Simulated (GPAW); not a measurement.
# TaN: what the fields show

Input file:

```
import numpy as np
from ase import Atoms
from ase.dft.bandgap import bandgap
from ase.io import write
from ase.units import Bohr, GPa
from gpaw import GPAW, PW
from gpaw.elf import elf_from_dft_calculation
from gpaw.spinorbit import soc_eigenstates

atoms = Atoms(['Ta', 'N'],
              cell=[[0.0, 2.211323, 2.211323],
                    [2.211323, 0.0, 2.211323],
                    [2.211323, 2.211323, 0.0]],
              scaled_positions=[[0.5, 0.5, 0.5],
                                [0.0, 0.0, 0.0]],
              pbc=True)

calc = GPAW(mode=PW(800),
            xc='PBE',
            kpts={'size': (7, 7, 7), 'gamma': True},
            occupations={'name': 'fermi-dirac', 'width': 0.05},
            nbands=19,
            convergence={'density': 1e-05, 'energy': 1e-05},
            maxiter=150,
            txt='gpaw.txt')
atoms.calc = calc
energy = atoms.get_potential_energy()
forces = atoms.get_forces()
stress = atoms.get_stress()
calc.write('gs.gpw')
write('result.traj', atoms)
print(f'Energy: {energy:.6f} eV')
print('Forces (eV/A):')
print(forces.round(4))
print('Stress (GPa):', (stress / GPa).round(3))
print('Fermi level:', round(calc.get_fermi_level(), 4), 'eV')
print(f'Gap: {bandgap(calc)[0]:.4f} eV, direct: {bandgap(calc, direct=True)[0]:.4f} eV')

# fields on the real-space grid
write('density.cube', atoms, data=calc.get_pseudo_density() * Bohr**3)
write('potential.cube', atoms, data=calc.get_electrostatic_potential())
write('elf.cube', atoms, data=elf_from_dft_calculation(calc).data)

path = atoms.cell.bandpath('GXWKGLUWLK,UX', npoints=60, eps=1e-4)
bs_calc = calc.fixed_density(kpts=path, symmetry='off', nbands=28,
                             convergence={'bands': 'CBM+6.0', 'eigenstates': 1e-6}, txt='bands.txt')
bs = bs_calc.band_structure()
bs.write('bs.json')
print(f'Gap on the path: {bandgap(bs_calc)[0]:.4f} eV')

soc = soc_eigenstates(bs_calc, theta=0, phi=0)
np.savetxt('soc_bands.dat', soc.eigenvalues(), fmt='%.4f')
mesh = soc_eigenstates('gs.gpw', theta=0, phi=0)
np.savetxt('soc_mesh.dat', mesh.eigenvalues(), fmt='%.4f')
print('Fermi level with spin-orbit coupling:', round(mesh.fermi_level, 4), 'eV')
```

Launched as:

```sh
OMP_NUM_THREADS=1 python run.py
```

Below, planes, directions and counts refer to the conventional cell (a = 4.42 Å, b = 4.42 Å, c = 4.42 Å, α = 90.00°, β = 90.00°, γ = 90.00°).

Space group Fm-3m; a structure from a database of computed crystals, not necessarily the ambient phase.

These are results of Kohn-Sham DFT of a periodic cell, PBE, GPAW PAW data sets (gpaw-data 1.2.1) in GPAW 26.7.0, not measurements.

Core electrons are frozen (PAW), and the valence fields are smoothed inside the atomic spheres.

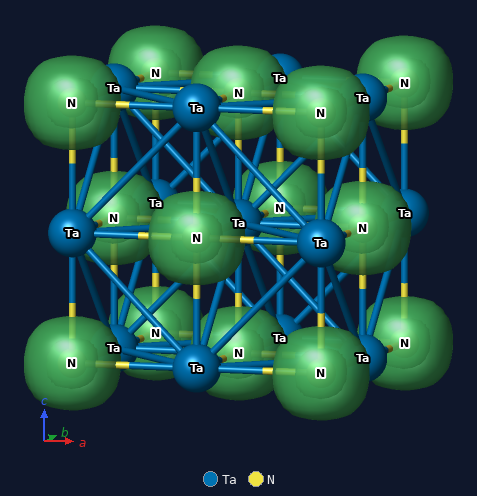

Figure 1. Isosurface of the electron localisation function at 0.7 (green), seen slightly off an axis. Core shells and regions of very low density are left out. Sticks mark near contacts.

> What do the ELF domains correspond to?

The surface consists of four regions wrapped around N (the valence shell of each), counted in one cell of 8 atoms. Any copies at cell faces, edges or corners count once. Profiles from the grid: Ta–N (2.21 Å): the ELF peaks at about 0.80 in the valence shell of N, 0.6 Å from its nucleus, and is about 0.20 at the midpoint (no localised pair shows between them). Ta–Ta (3.13 Å): the ELF is about 0.20 at the midpoint: no shared electron pair shows on this line.

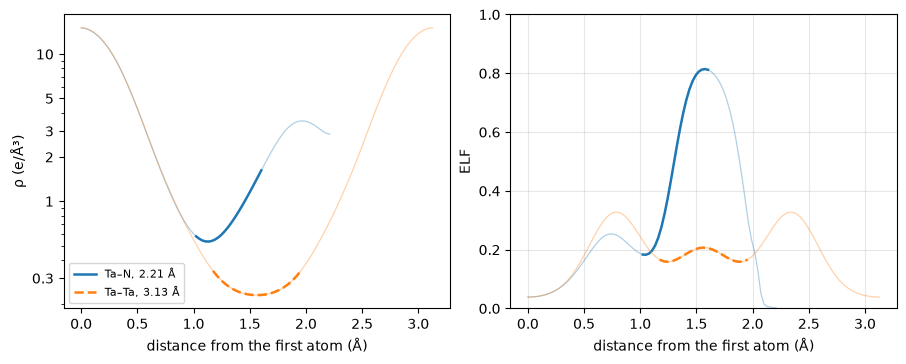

Figure 2. Valence pseudo-density and electron localisation function along straight lines between neighbouring atoms. Thin, pale parts lie inside the atomic spheres.

> Compare the contacts.

Ta–N (2.21 Å): the density is about 0.53 e/Å³ at the midpoint; the ELF peaks at about 0.80 in the valence shell of N, 0.6 Å from its nucleus, and is about 0.20 at the midpoint (no localised pair shows between them).
Ta–Ta (3.13 Å): the density is about 0.23 e/Å³ at the midpoint; the ELF is about 0.20 at the midpoint; no localised pair shows between them.

Cost: the PBE band structure behind this (2 atoms in its input) took 35 s of wall time on one thread of Intel Xeon Platinum 8259CL (Skylake/Cascade Lake). The host was shared with other jobs.
